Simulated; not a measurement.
# Vibrational spectrum of crystalline CaPd

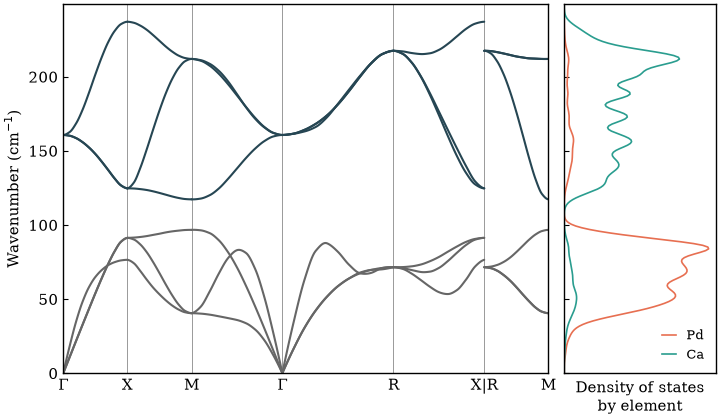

CaPd in the cubic space group Pm3̄m, a = 3.468 Å. The phonons were computed with PBEsol by density-functional perturbation theory on 4 × 4 × 4 wavevectors, at the computed lattice constants. Acoustic and optical branches have colours of their own. The density of states is smoothed a little.

With two atoms in the primitive cell there are six branches, three of them acoustic. Between 96.7 and 117 cm⁻¹ there are no modes; this gap parts the acoustic from the optical branches. Pd has most of the kinetic energy under the gap (about 95 %), Ca over it (about 95 %). Half of the modes lie below 97.0 cm⁻¹. The slopes of the acoustic branches next to Γ give speeds of sound towards X of 2.3 km/s for the two transverse waves and 3.8 km/s for the longitudinal one.

| point | frequencies (cm⁻¹) |
| --- | --- |
| Γ | 0.0 (3×), 161 (3×) |
| X | 76.5, 91.3 (2×), 125 (2×), 237 |
| M | 40.5 (2×), 96.7, 117, 212 (2×) |
| R | 71.5 (3×), 218 (3×) |

Whether CaPd takes this structure at room conditions isn't tested here.

Cost of the run (DFPT phonons, PBEsol, CaPd, 2 atoms, k-mesh 12×12×12, cutoff 420 eV, q-mesh 4×4×4): 4.5 min of wall time on 4 threads of Arm Neoverse V2, shared host.
